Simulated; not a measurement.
# B3Ru2: a closer look at a trial structure

The task, for B3Ru2: see whether it has a gap, which orbitals make up the states near it and how charge is shared.

Computed with an electronic-structure code (DFT PBE, scalar-relativistic, plane waves, PAW, unless a step's input says otherwise).

1 further run of the same task is left out (set aside as unsound or not needed). Runs told in other sessions of the task aren't counted.

### 1 The starting structure

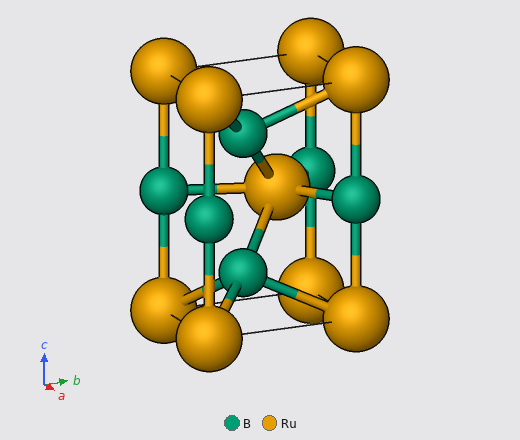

Start, viewed slightly off an axis; boron teal, ruthenium amber. Atoms on the faces are drawn again on the opposite ones.

Structure file:

```cif
data_structure
_symmetry_space_group_name_H-M 'P 1'
_symmetry_Int_Tables_number 1
_cell_length_a 3.5783
_cell_length_b 3.5783
_cell_length_c 4.3013
_cell_angle_alpha 90.000
_cell_angle_beta 90.000
_cell_angle_gamma 120.000
_cell_volume 47.70
loop_
_atom_site_label
_atom_site_type_symbol
_atom_site_fract_x
_atom_site_fract_y
_atom_site_fract_z
_atom_site_occupancy
B1 B 0.66667 0.33333 0.20872 1
B2 B 0.66667 0.33333 0.79128 1
B3 B 0.00000 0.00000 0.50000 1
Ru1 Ru 0.00000 0.00000 0.00000 1
Ru2 Ru 0.33333 0.66667 0.50000 1
```

It is the end of an earlier relaxation with the same method, from a database cell with other species swapped in; it is a trial structure. At a tolerance of 0.05 Å it has space group P-6m2 (No. 187); it has 9.54 Å³/atom, an uncorrected energy of +0.21 eV/atom over the elements.

### 2 Electronic structure at the relaxed geometry

input.yaml reads:

```yaml
crystal:
  lattice:
    - [3.5783224136, 0.0, 0.0]
    - [-1.7891612068, 3.0989181131, 0.0]
    - [0.0, 0.0, 4.3013463098]
  atoms:
    - { symbol: B, position: [0.6666666667, 0.3333333333, 0.2087166334] }
    - { symbol: B, position: [0.6666666667, 0.3333333333, 0.7912833666] }
    - { symbol: B, position: [0.0, 0.0, 0.5] }
    - { symbol: Ru, position: [0.0, 0.0, 0.0] }
    - { symbol: Ru, position: [0.3333333333, 0.6666666667, 0.5] }
basis:
  ecutwfc: 420
kpoints:
  mp_grid: { grid: [12, 12, 10] }
  band_path:
    path:
      - [[0.0, 0.0, 0.0], [0.5, 0.0, 0.0], [0.33333333, 0.33333333, 0.0], [0.0, 0.0, 0.0], [0.0, 0.0, 0.5], [0.5, 0.0, 0.5], [0.33333333, 0.33333333, 0.5], [0.0, 0.0, 0.5]]
      - [[0.5, 0.0, 0.5], [0.5, 0.0, 0.0]]
      - [[0.33333333, 0.33333333, 0.5], [0.33333333, 0.33333333, 0.0]]
    npoints: 14
hamiltonian:
  xc: pbe
scf:
  occupations: { method: gaussian, width: 0.1 }
  n_extra_bands: 12
output:
  forces: true
  stress: true
  eigenvalues: true
  populations: true
  dos: { projected: true, de: 0.02, nscf_kmesh: { grid: [15, 15, 12] } }
  bader: true
```

On the command line:

```
dft run input.yaml --threads 1 --pin off --max-ram 2560MiB --backend cpu --events-out ev --progress --plain --runs-dir out
```

What it wrote, cut to the lines that bear on the results:

```text
Warning: RAYON_NUM_THREADS=1 ignored (pool sized by the plan → 1); use --threads N
scf.n_extra_bands = 12 over 21 filled bands (N_el = 41.0): the run solves 33 bands
[...]
Pseudopotentials: kind: paw
Pseudopotential: B, paw, valence charge 3, recommended cutoff 420 eV (normal), B.paw
Pseudopotential: Ru, paw, valence charge 16, recommended cutoff 420 eV (normal), Ru.paw
Functional definition: PBE
[...]
Crystal: 5 atoms, lattice volume = 47.697 Å³
Basis set: ecut = 420 eV, 921 PW (Γ), exchange–correlation on 48×48×60 points (8 copies of the dense FFT grid, shifted against one another)
Bands: 33, of which v1, the nominal top of the filled ones, is band 21 counted from 1 (20 counted from 0)
Symmetry: 12 space group operations
Space group: P-6m2 (ITA 187), of the structure as read, at distance tolerance 3.6e-5 Å
k-points: 114 of 1440 (time reversal used)
[...]
SCF iter   1: F=—  HF=-12224.127286 eV  |F-HF|=—  |Δ(HF+E_count)|=         —  Δρ=1.75e-2  dr2=1.87e-1  ethr=1.77e-3  ⟨swp⟩=5.2  Hψ=16303  notcnv=0  defer=119
[...]
SCF iter   7: F=-12224.100225 eV  HF=-12224.100225 eV  |F-HF|=1.13e-8  |Δ(HF+E_count)|=   3.97e-9  Δρ=7.45e-6  dr2=3.25e-8  ethr=2.44e-10  ⟨swp⟩=8.6  Hψ=16856  notcnv=0
[...]
NSCF: frozen V_eff on 129 k-points
NSCF: frozen V_eff on 189 k-points
SCF converged after 7 iterations
Free energy (F): -12224.100225 eV
[...]
E sigma→0 (E₀):  -12224.096247 eV
Entropy (-TS):   -0.007957 eV (-1.591 meV/atom)
Fermi energy:    18.735995 eV
[...]
--- Forces (eV/Å), atoms counted from 1 ---
  atom   1  B      0.00000000    -0.00000000     0.00000912
  atom   2  B      0.00000000    -0.00000000    -0.00000912
  atom   3  B      0.00000000    -0.00000000     0.00000000
  atom   4  Ru     0.00000000     0.00000000     0.00000000
  atom   5  Ru    -0.00000000    -0.00000000     0.00000000
[...]
--- Stress (GPa, compression-positive) ---
        0.000786       0.000000       0.000000
       -0.000000       0.000786       0.000000
        0.000000       0.000000       0.011740
  P = ⅓ Tr σ = 0.0044 GPa (0.044 kbar)
--- Band table (eV; the first three rows and the last of 114) ---
[...]
--- Löwdin populations: 5 sites ---
  site symbol       q [e]
     0      B      3.2794
     1      B      3.2794
     2      B      3.2366
     3     Ru     15.4882
     4     Ru     15.6159
  spilling = 0.002454 (of n_electrons = 41.000000)
--- Bader charges: 5 sites ---
  site symbol  charge [e]  shift [e]
     0      B     -0.0435     0.0018
     1      B     -0.0435     0.0018
     2      B      0.1723     0.0067
     3     Ru      0.0664     0.0059
     4     Ru     -0.1517     0.0043
  estimated error of the sums over rays = 1.2e-3 e
```

It took 3.5 min on 1 thread of Intel Xeon at 2.50GHz (Skylake/Cascade Lake), shared host; peak memory 0.47 GiB.

By site:

| atom | Löwdin electrons | Bader charge (e) | Bader volume (Å³) |
| --- | --- | --- | --- |
| B1 | 3.28 | -0.04 | 7.4 |
| B2 | 3.28 | -0.04 | 7.4 |
| B3 | 3.24 | +0.17 | 5.8 |
| Ru4 | 15.49 | +0.07 | 13.5 |
| Ru5 | 15.62 | -0.15 | 13.6 |

bands.tsv at the labelled points (eV, zero at the Fermi level; the bands nearest the Fermi level):

| point | band 18 | band 19 | band 20 | band 21 | band 22 | band 23 | band 24 | band 25 |
| --- | --- | --- | --- | --- | --- | --- | --- | --- |
| Γ | -2.54 | -2.43 | -2.43 | -1.13 | 2.44 | 3.71 | 4.51 | 4.51 |
| M | -2.63 | -1.92 | -1.23 | -0.41 | 0.61 | 1.40 | 3.04 | 4.14 |
| K | -2.61 | -1.94 | -1.49 | -0.30 | 0.17 | 2.37 | 2.77 | 4.39 |
| Γ | -2.54 | -2.43 | -2.43 | -1.13 | 2.44 | 3.71 | 4.51 | 4.51 |
| A | -1.61 | -1.46 | -1.46 | 0.27 | 1.87 | 2.95 | 2.95 | 3.46 |
| L | -2.55 | -2.44 | -2.44 | -0.41 | 0.66 | 1.59 | 2.82 | 3.71 |
| H | -2.93 | -2.52 | -1.48 | -0.36 | 0.47 | 1.17 | 1.61 | 3.91 |
| A | -1.61 | -1.46 | -1.46 | 0.27 | 1.87 | 2.95 | 2.95 | 3.46 |
| L | -2.55 | -2.44 | -2.44 | -0.41 | 0.66 | 1.59 | 2.82 | 3.71 |
| M | -2.63 | -1.92 | -1.23 | -0.41 | 0.61 | 1.40 | 3.04 | 4.14 |
| H | -2.93 | -2.52 | -1.48 | -0.36 | 0.47 | 1.17 | 1.61 | 3.91 |
| K | -2.61 | -1.94 | -1.49 | -0.30 | 0.17 | 2.37 | 2.77 | 4.39 |

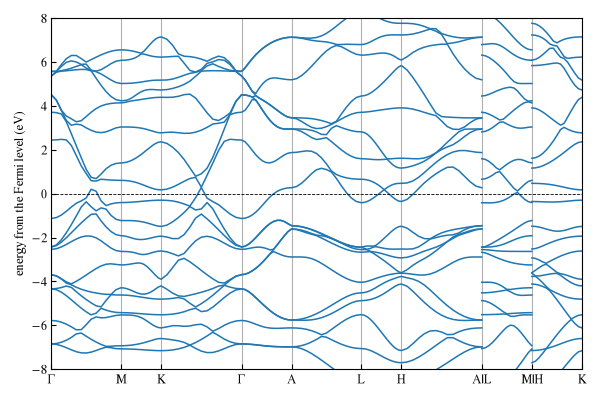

Bands along the path. Deeper bands lie below the window drawn.

States per cell in windows of 1 eV, from dos.tsv and pdos.tsv (zero at the Fermi level):

```csv
from,to,total,B 2s,B 2p,Ru 4d
-8,-7,1.17,0.15,0.46,0.53
-7,-6,2.88,0.17,1.27,1.33
-6,-5,2.98,0.08,1.14,1.68
-5,-4,2.91,0.05,1.09,1.71
-4,-3,2.53,0.02,0.49,1.98
-3,-2,3.46,0.07,0.40,2.93
-2,-1,2.69,0.04,0.35,2.25
-1,0,1.41,0.03,0.34,1.01
0,1,2.38,0.15,0.82,1.30
1,2,2.27,0.15,0.89,1.09
2,3,2.04,0.58,0.72,0.63
3,4,2.14,0.54,0.91,0.58
4,5,1.55,0.37,0.74,0.31
5,6,1.95,0.32,1.14,0.31
```

A further 21 or so states lie below the table's range.

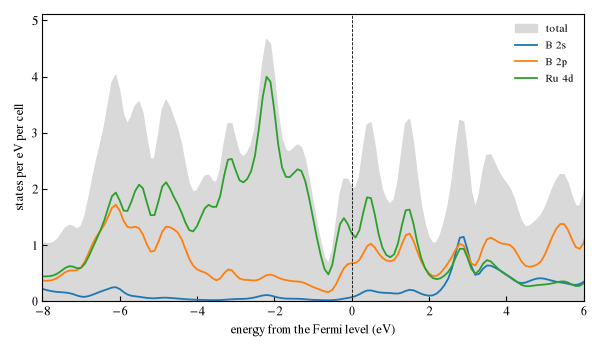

Total and projected density of states, smoothed over about 0.40 eV.

### 3 A further run, with the input changed

input.yaml reads:

```yaml
crystal:
  lattice:
    - [3.5783224136, 0.0, 0.0]
    - [-1.7891612068, 3.0989181131, 0.0]
    - [0.0, 0.0, 4.3013463098]
  atoms:
    - { symbol: B, position: [0.6666666667, 0.3333333333, 0.2087166334] }
    - { symbol: B, position: [0.6666666667, 0.3333333333, 0.7912833666] }
    - { symbol: B, position: [0.0, 0.0, 0.5] }
    - { symbol: Ru, position: [0.0, 0.0, 0.0] }
    - { symbol: Ru, position: [0.3333333333, 0.6666666667, 0.5] }
basis:
  ecutwfc: 420
kpoints:
  mp_grid: { grid: [12, 12, 10] }
hamiltonian:
  xc: pbe
scf:
  occupations: { method: gaussian, width: 0.1 }
  max_iter: 3
output:
  forces: true
  eigenvalues: true
  stress: true
```

On the command line:

```
dft run input.yaml --threads 1 --pin off --max-ram 2560MiB --backend cpu --events-out ev --progress --plain --runs-dir out
```

What it wrote:

```text
Warning: RAYON_NUM_THREADS=1 ignored (pool sized by the plan → 1); use --threads N
Engine: dft, x86_64-unknown-linux-gnu
[... 4 set-up lines as earlier in the session ...]
  parameter kappa = 0.804
  parameter beta = 0.06672455060314922
  exchange = pbe_x(kappa = kappa, mu = beta*pi^2/3)
  correlation = pbe_c(beta = beta)
Crystal: 5 atoms, lattice volume = 47.697 Å³
Basis set: ecut = 420 eV, 921 PW (Γ), exchange–correlation on 48×48×60 points (8 copies of the dense FFT grid, shifted against one another)
Bands: 26, of which v1, the nominal top of the filled ones, is band 21 counted from 1 (20 counted from 0)
[... 2 set-up lines as earlier in the session ...]
k-points: 114 of 1440 (time reversal used)
Non-local potential: B, projectors of the file, l = 0: 2, l = 1: 2, l = 2: 1
Non-local potential: Ru, projectors of the file, l = 0: 3, l = 1: 2, l = 2: 2, l = 3: 1
PAW form: soft (Blöchl's): semilocal exchange-correlation on the pseudo side does not see the compensation charge
PAW one-centre angular grid: B, 110 points (default); XC on 64 Gauss nodes
PAW one-centre angular grid: Ru, 590 points (default); XC on 64 Gauss nodes
Initial density: superposition of atomic densities (neutral atoms: chi_scale 0, normalization atom), corrected by the library's trained network
Initial wavefunctions: pseudopotential atomic-orbital guess
Functional: x = pbe(κ = 0.804, μ = 0.2195149727645171), c = pbe(β = 0.06672455060314922)
SCF iter   1: F=—  HF=-12224.127266 eV  |F-HF|=—  |Δ(HF+E_count)|=         —  Δρ=1.74e-2  dr2=1.86e-1  ethr=1.77e-3  ⟨swp⟩=4.2  Hψ=26699  notcnv=0
preconditioner: auto → Kerker (q_TF=auto, 2.660 Å⁻¹)  [metal: Δε(μ)=0.022 eV  Ē_g=7.689 eV  σ=0.100 eV  W_gap=0.12  n_scr=20 (ndim 8)  ℏωp=26.9 eV  f_vac=0.000  D(μ)=1.47/eV (n_scr^D=8)]
SCF iter   2: F=—  HF=-12224.105722 eV  |F-HF|=—  |Δ(HF+E_count)|=   2.15e-2  Δρ=7.78e-3  dr2=3.73e-2  ethr=4.53e-4  ⟨swp⟩=3.9  Hψ=17108  notcnv=0
SCF iter   3: F=—  HF=-12224.100486 eV  |F-HF|=—  |Δ(HF+E_count)|=   5.24e-3  Δρ=1.41e-3  dr2=1.24e-3  ethr=9.09e-5  ⟨swp⟩=3.3  Hψ=16590  notcnv=0
Error: did not converge after 3 iterations: dr2 = 1.24e-3 (threshold 1.00e-7), under the density mixer `msr1`, which `scf.mixing.algorithm: auto` chose by the deck's other keys (type `scf.mixing.algorithm: msr1` to keep it); raise `scf.max_iter`, which need not help a stalled SCF, or adjust the mixing (`scf.mixing`) or, under a smearing, its width (`scf.occupations.width`, in either direction: another width is another result); this SCF holds its density and magnetisation to the symmetry operations that it keeps, and cannot end on a state that breaks one of them: if the state sought breaks one, re-run with `crystal.symmetry.detect: false`, without `crystal.symmetry.time_reversal: true`, on a non-collinear deck whose state breaks time reversal, with `crystal.symmetry.time_reversal: false` beside it (there exact exchange or a DFT+U term alone can polarise the run; a magnetic state wants starting moments), where the deck allows it (that run may end on another state, and need not converge either); this run sums exchange and correlation on more points than the dense box has (`basis.xc_grid`), where a deck that converges on the dense box may not converge: try another level (where the key is left out runs that use forces, runs that use the stress, dielectric runs by a finite field, finite-displacement phonons, runs of phonons.displacement_patterns under a GGA or a meta-GGA, phonons by method: dfpt, dielectric runs by the response, runs on support functions, runs on PAW files under a meta-GGA or a hybrid on one, runs at kind: all_electron or under a hybrid on a GGA, runs under a text's formulas of a gradient, and runs on PAW files that evaluate rPW86 or Becke's exchange or LYP's correlation can take a finer level, which can go by the root key accuracy; a number is taken as typed), or, where it is served, `1`, the dense box, on which forces and the stress change with where the atoms sit on the grid; a lower level also moves a field's Born charges, by the response (dielectric, § Limitations, in the input reference) or by a finite field; under a meta-GGA, try another mixer (`scf.mixing.algorithm: anderson` or `broyden`); mind that the stability of the state on which such a run converges can go unchecked at the default of `scf.lower_state_search`; see `basis.xc_grid`, Limitations — the other mixer that `auto` picks from is left to try (`scf.mixing.algorithm: broyden`); it can need more iterations, either can converge an SCF that the other leaves open, and the two can end on different states; the input reference at `scf.mixing.algorithm` says more, and from which start to try it
```

It took 24 s on 1 thread of Intel Xeon at 2.50GHz (Skylake/Cascade Lake), shared host; peak memory 0.4 GiB.

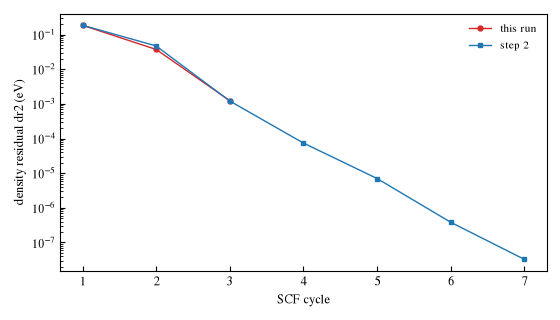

Convergence of the two runs.

### 4 Diagnosis

No self-consistency after 3 cycles. The density residual dr2 fell from 0.186 to 0.00124 eV (threshold 1.0e-7) and was still falling. Nothing that it prints is a result.

The suspect setting: scf.max_iter is 3. The limit on iterations ended the loop before it was done.

Fix: delete scf.max_iter (the default then holds).

### 5 What came out

| quantity | value |
| --- | --- |
| gap | none (metal) |
| states at the Fermi level | 1.98 per eV per cell |
| Bader charges | B -0.04 to +0.17, Ru -0.15 to +0.07 e |

What this shows: Bands cross the Fermi level: a metal at this level of theory. Of the projected weight within 0.25 eV of the Fermi level, the largest part is Ru 4d (60 %) and B 2p (34 %). Bader charges reach 0.2 e, so charge transfer in this metal is small.
